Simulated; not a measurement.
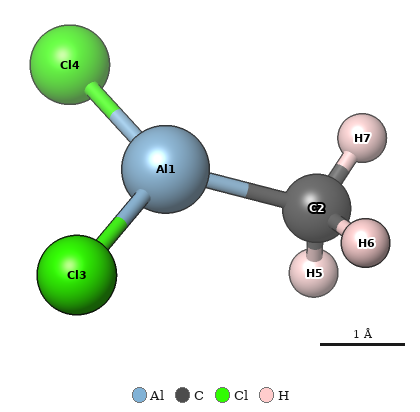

**Figure 1.** The input geometry (ball-and-stick view, seen at a tilt; atoms are numbered from 1 in the order of the input). Sticks mark near contacts.

CH3AlCl2: geometry relaxation

System: CH3AlCl2.
Method: RKS PBE0-D4/def2-TZVP.

Figures and captions count atoms from 1; the log counts them from 0 in places.

Input
```yaml
crystal:
  periodic: [false, false, false]
  atoms:
    - {symbol: Al, position_ang: [-0.208427, -0.806445, 0.402415]}
    - {symbol: C, position_ang: [-0.494506, 1.077085, 0.020841]}
    - {symbol: Cl, position_ang: [-1.384621, -2.253176, -0.570710]}
    - {symbol: Cl, position_ang: [0.651665, -1.374169, 2.235896]}
    - {symbol: H, position_ang: [-1.381410, 1.425252, 0.559197]}
    - {symbol: H, position_ang: [-0.682630, 1.271577, -1.039686]}
    - {symbol: H, position_ang: [0.334608, 1.709004, 0.354457]}
basis:
  gaussian: {orbitals: def2-TZVP}
hamiltonian: {xc: pbe0, dispersion: d4}
relax: {f_tol: 0.005, max_steps: 200}
```

Run on 4 threads of Arm Neoverse V1, 23 GiB of memory available, shared host.

Run as:
```bash
dft run in.yaml --threads 4 --pin off --events-out ev --progress --plain --max-ram 9574MiB
```

The program's output
```
Functional definition: PBE0
  name "PBE0"
  cite "Adamo & Barone, J. Chem. Phys. 110, 6158 (1999) doi:10.1063/1.478522"
  cite "Perdew, Burke & Ernzerhof, Phys. Rev. Lett. 77, 3865 (1996) doi:10.1103/PhysRevLett.77.3865"
  parent pbe
  parameter a = 0.25
  parameter kappa = 0.804
  parameter beta = 0.06672455060314922
  exchange = (1 - a)*pbe_x(kappa = kappa, mu = beta*pi^2/3) + a*exact_x
  correlation = pbe_c(beta = beta)
1127 factors; their error is unknown
mean field evaluation 1: about -32714.7869 eV, gradient 5.2e1 eV
mean field evaluation 2: about -32711.8206 eV, gradient 5.7e1 eV
mean field evaluation 4: about -32720.9740 eV, gradient 2.6e0 eV
mean field evaluation 8: about -32720.9867 eV, gradient 1.8e-2 eV
mean field evaluation 16: about -32721.0695 eV, gradient 6.7e-5 eV
mean field -32721.06954716 eV, -1202.4771267206 hartree, gradient 6.7e-5 eV, S^2 0.000000; 0 other end points of the search recorded, 0 dependent functions left out
the calculation of the forces begins
reference -32721.06957706 eV, -1202.4771278194 hartree; 28, 28 occupied and 132, 132 virtual orbitals, 1127 factors
relax step   1: F+E_penalty+E_count = -32721.20523245 eV  Δ(F+E_penalty+E_count) = +0.000e0 eV  max|allowed force component| = 7.397e-1 eV/Å  Δτ_max = 0.0000 Å  (25 SCF iters, accepted)
these checks for a lower state are left out or cut short: starts, cluster_reference, orbital_swaps, neighbouring_geometries, increment
1127 factors; their error is unknown
mean field -32721.15247812 eV, -1202.4801743771 hartree, gradient 8.8e-6 eV, S^2 0.000000; 0 other end points of the search recorded, 0 dependent functions left out
the calculation of the forces begins
reference -32721.15250805 eV, -1202.4801754771 hartree; 28, 28 occupied and 132, 132 virtual orbitals, 1127 factors
relax step   2: F+E_penalty+E_count = -32721.28756999 eV  Δ(F+E_penalty+E_count) = -8.234e-2 eV  max|allowed force component| = 1.843e-1 eV/Å  Δτ_max = 0.1370 Å  (28 SCF iters, accepted)
these checks for a lower state are left out or cut short: starts, cluster_reference, orbital_swaps, neighbouring_geometries, increment
1127 factors; their error is unknown
mean field -32721.16362229 eV, -1202.4805839179 hartree, gradient 2.5e-5 eV, S^2 0.000000; 0 other end points of the search recorded, 0 dependent functions left out
the calculation of the forces begins
reference -32721.16365217 eV, -1202.4805850160 hartree; 28, 28 occupied and 132, 132 virtual orbitals, 1127 factors
relax step   3: F+E_penalty+E_count = -32721.29909951 eV  Δ(F+E_penalty+E_count) = -1.153e-2 eV  max|allowed force component| = 8.075e-2 eV/Å  Δτ_max = 0.0429 Å  (27 SCF iters, accepted)
these checks for a lower state are left out or cut short: starts, cluster_reference, orbital_swaps, neighbouring_geometries, increment
1127 factors; their error is unknown
mean field evaluation 32: about -32721.0831 eV, gradient 7.9e-3 eV
mean field -32721.16630604 eV, -1202.4806825437 hartree, gradient 2.4e-5 eV, S^2 0.000000; 0 other end points of the search recorded, 0 dependent functions left out
the calculation of the forces begins
reference -32721.16633587 eV, -1202.4806836402 hartree; 28, 28 occupied and 132, 132 virtual orbitals, 1127 factors
relax step   4: F+E_penalty+E_count = -32721.30194075 eV  Δ(F+E_penalty+E_count) = -2.841e-3 eV  max|allowed force component| = 8.759e-2 eV/Å  Δτ_max = 0.0373 Å  (28 SCF iters, accepted)
these checks for a lower state are left out or cut short: starts, cluster_reference, orbital_swaps, neighbouring_geometries, increment
1127 factors; their error is unknown
mean field -32721.16655147 eV, -1202.4806915633 hartree, gradient 2.4e-5 eV, S^2 0.000000; 0 other end points of the search recorded, 0 dependent functions left out
the calculation of the forces begins
reference -32721.16658131 eV, -1202.4806926597 hartree; 28, 28 occupied and 132, 132 virtual orbitals, 1127 factors
relax step   5: F+E_penalty+E_count = -32721.30216257 eV  Δ(F+E_penalty+E_count) = -2.218e-4 eV  max|allowed force component| = 3.058e-2 eV/Å  Δτ_max = 0.0088 Å  (29 SCF iters, accepted)
these checks for a lower state are left out or cut short: starts, cluster_reference, orbital_swaps, neighbouring_geometries, increment
1127 factors; their error is unknown
mean field -32721.16657185 eV, -1202.4806923123 hartree, gradient 2.5e-5 eV, S^2 0.000000; 0 other end points of the search recorded, 0 dependent functions left out
the calculation of the forces begins
reference -32721.16660168 eV, -1202.4806934086 hartree; 28, 28 occupied and 132, 132 virtual orbitals, 1127 factors
relax step   6: F+E_penalty+E_count = -32721.30217213 eV  Δ(F+E_penalty+E_count) = -9.556e-6 eV  max|allowed force component| = 1.416e-2 eV/Å  Δτ_max = 0.0015 Å  (21 SCF iters, accepted)
these checks for a lower state are left out or cut short: starts, cluster_reference, orbital_swaps, neighbouring_geometries, increment
1127 factors; their error is unknown
mean field -32721.16658583 eV, -1202.4806928259 hartree, gradient 1.4e-5 eV, S^2 0.000000; 0 other end points of the search recorded, 0 dependent functions left out
the calculation of the forces begins
reference -32721.16661566 eV, -1202.4806939223 hartree; 28, 28 occupied and 132, 132 virtual orbitals, 1127 factors
relax step   7: F+E_penalty+E_count = -32721.30218323 eV  Δ(F+E_penalty+E_count) = -1.110e-5 eV  max|allowed force component| = 6.516e-4 eV/Å  Δτ_max = 0.0007 Å  (20 SCF iters, accepted)
1127 factors; their error is unknown
mean field evaluation 64: about -32721.0834 eV, gradient 1.7e-1 eV
```

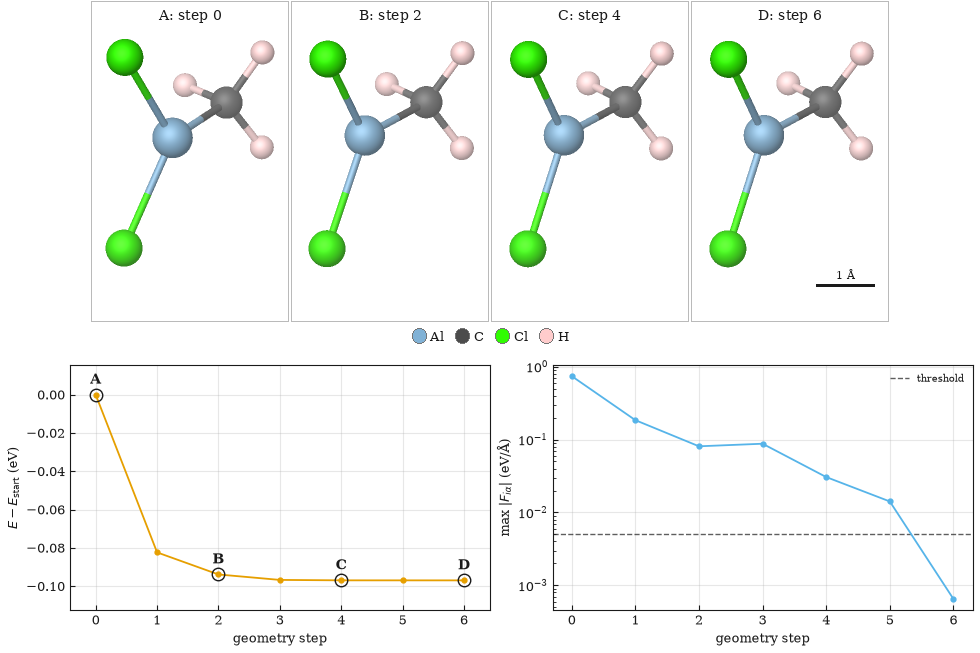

**Figure 2.** Frames of the relaxation (ball-and-stick view, seen at a tilt) above the curves, on which the letters mark them (the first geometry is step 0 here and step 1 in the log).

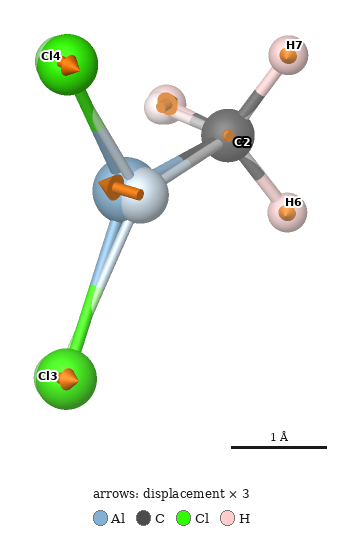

**Figure 3.** Start (faint) and end (solid) with the displacements as orange arrows, magnified 3 times (ball-and-stick view, seen at a tilt). The two geometries are laid on each other by the best rigid fit. Al1 moves most after the best rigid fit: 0.19 Å. By element the largest moves are Al 0.19 Å, H 0.11 Å, Cl 0.09 Å, C 0.03 Å. Distances before and after: Al1–C2 1.943 → 1.928 Å, Al1–Cl3 2.103 → 2.090 Å. Among the angles that change: C2–Al1–Cl3 119.6° → 121.8°. After 6 geometry steps the energy has fallen by 0.097 eV. The largest force component goes from 0.74 to 0.00065 eV/Å. (Atoms are counted from 1 in the order of the input.)

```
mean field -32721.16658583 eV, -1202.4806928259 hartree, gradient 1.4e-5 eV, S^2 0.000000; 1 other end points of the search recorded, 0 dependent functions left out
the calculation of the forces begins
reference -32721.16661566 eV, -1202.4806939223 hartree; 28, 28 occupied and 132, 132 virtual orbitals, 1127 factors
Total energy: -32721.30221306 eV, -1202.4856770347 hartree
Atom 0 at    -0.368086    -0.773138     0.508085 Å, force     0.000027    -0.000652     0.000182 eV/Å
Atom 1 at    -0.521689     1.090264     0.036375 Å, force    -0.000351    -0.000077     0.000279 eV/Å
Atom 2 at    -1.302815    -2.271882    -0.609515 Å, force     0.000094     0.000174     0.000100 eV/Å
Atom 3 at     0.720500    -1.398845     2.179152 Å, force    -0.000104     0.000084    -0.000168 eV/Å
Atom 4 at    -1.391896     1.530273     0.533690 Å, force     0.000248     0.000007    -0.000181 eV/Å
Atom 5 at    -0.659049     1.218034    -1.039405 Å, force    -0.000284     0.000093    -0.000554 eV/Å
Atom 6 at     0.357713     1.654422     0.354028 Å, force     0.000372     0.000371     0.000341 eV/Å
Dipole moment:    -0.030654     0.407560    -0.105347 e Å
```

Trajectory as extended XYZ (Å, eV, eV/Å), 7 frames, from step=1 to step=7
```
7
Properties=species:S:1:pos:R:3:forces:R:3 step=1 energy=-32721.20523
Al   -0.2084   -0.8064    0.4024   -0.7397   0.1901   0.4799
C    -0.4945    1.0771    0.0208    0.3050   0.0606  -0.2393
Cl   -1.3846   -2.2532   -0.5707    0.3084   0.0696  -0.0278
Cl    0.6517   -1.3742    2.2359    0.1136  -0.0149  -0.2964
H    -1.3814    1.4253    0.5592   -0.0542  -0.1822   0.0953
H    -0.6826    1.2716   -1.0397    0.0761  -0.0421   0.0532
H     0.3346    1.7090    0.3545   -0.0092  -0.0810  -0.0648
7
Properties=species:S:1:pos:R:3:forces:R:3 step=2 energy=-32721.28757
Al   -0.3210   -0.7837    0.4772   -0.0836   0.0169   0.0558
C    -0.4945    1.0909    0.0164    0.0393  -0.0988   0.0035
Cl   -1.3431   -2.2735   -0.5949    0.1353   0.1191   0.0735
Cl    0.6936   -1.3946    2.2125   -0.0517   0.0388  -0.1843
H    -1.3817    1.4438    0.5534   -0.0284   0.0871  -0.0068
H    -0.6684    1.2644   -1.0487    0.0145  -0.0727   0.0563
H     0.3498    1.7018    0.3465   -0.0253  -0.0904   0.0019
7
Properties=species:S:1:pos:R:3:forces:R:3 step=3 energy=-32721.29910
Al   -0.3525   -0.7750    0.4973    0.0131   0.0049  -0.0110
C    -0.5062    1.0914    0.0248   -0.0807  -0.0387   0.0712
Cl   -1.3182   -2.2722   -0.6004    0.0288   0.0321   0.0159
Cl    0.7070   -1.3983    2.1910   -0.0131   0.0141  -0.0418
H    -1.3886    1.4853    0.5454    0.0546   0.0448  -0.0539
H    -0.6625    1.2404   -1.0455    0.0022  -0.0269   0.0144
H     0.3557    1.6775    0.3498   -0.0048  -0.0302   0.0051
7
Properties=species:S:1:pos:R:3:forces:R:3 step=4 energy=-32721.30194
Al   -0.3664   -0.7732    0.5069    0.0114   0.0002  -0.0084
C    -0.5177    1.0895    0.0337   -0.0876   0.0263   0.0555
Cl   -1.3054   -2.2703   -0.6085   -0.0032  -0.0061  -0.0023
Cl    0.7183   -1.3972    2.1806    0.0027  -0.0036   0.0058
H    -1.3921    1.5214    0.5366    0.0656  -0.0168  -0.0425
H    -0.6597    1.2211   -1.0406    0.0032  -0.0011  -0.0073
H     0.3577    1.6578    0.3537    0.0080   0.0010  -0.0007
7
Properties=species:S:1:pos:R:3:forces:R:3 step=5 energy=-32721.30216
Al   -0.3680   -0.7728    0.5079    0.0022  -0.0053   0.0000
C    -0.5209    1.0901    0.0359   -0.0306   0.0153   0.0174
Cl   -1.3026   -2.2721   -0.6086   -0.0026  -0.0012  -0.0030
Cl    0.7199   -1.3995    2.1788    0.0021   0.0008   0.0035
H    -1.3920    1.5298    0.5339    0.0214  -0.0112  -0.0121
H    -0.6593    1.2186   -1.0396    0.0024   0.0002  -0.0048
H     0.3576    1.6550    0.3541    0.0051   0.0013  -0.0011
7
Properties=species:S:1:pos:R:3:forces:R:3 step=6 energy=-32721.30217
Al   -0.3678   -0.7731    0.5078   -0.0028   0.0060   0.0002
C    -0.5221    1.0907    0.0366    0.0116  -0.0142  -0.0040
Cl   -1.3028   -2.2718   -0.6093   -0.0005  -0.0017  -0.0018
Cl    0.7203   -1.3988    2.1791    0.0019  -0.0007   0.0016
H    -1.3923    1.5300    0.5341   -0.0022   0.0055  -0.0001
H    -0.6585    1.2179   -1.0394   -0.0062   0.0016  -0.0009
H     0.3579    1.6542    0.3536   -0.0018   0.0035   0.0051
7
Properties=species:S:1:pos:R:3:forces:R:3 step=7 energy=-32721.30218
Al   -0.3681   -0.7731    0.5081    0.0000  -0.0007   0.0002
C    -0.5217    1.0903    0.0364   -0.0004  -0.0001   0.0003
Cl   -1.3028   -2.2719   -0.6095    0.0001   0.0002   0.0001
Cl    0.7205   -1.3988    2.1792   -0.0001   0.0001  -0.0002
H    -1.3919    1.5303    0.5337    0.0002   0.0000  -0.0002
H    -0.6590    1.2180   -1.0394   -0.0003   0.0001  -0.0006
H     0.3577    1.6544    0.3540    0.0004   0.0004   0.0003
```

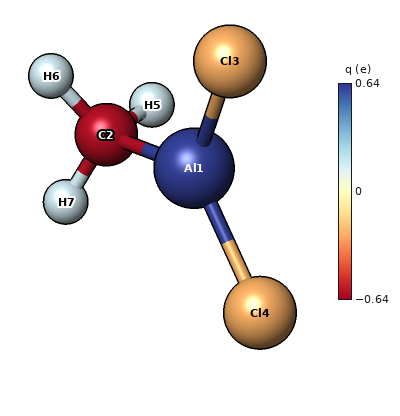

**Figure 4.** Mulliken charges, as the colour of each atom (ball-and-stick view, seen at a tilt; atoms are numbered from 1 in the order of the input). By element: Al +0.61, C −0.59, Cl −0.24 and H +0.15 to +0.16 e.

Results in brief

```csv
quantity,value
outcome,converged
total energy,−32721.3022 eV
mean-field energy,−32721.1666 eV
dispersion energy,−0.1356 eV
SCF solution under orbital rotations,stable
largest force (length of the vector) at the end,0.001 eV/Å
dipole moment,2.03 D
wall time,16 s (CPU time 58 s)
peak memory,0.55 GiB
```
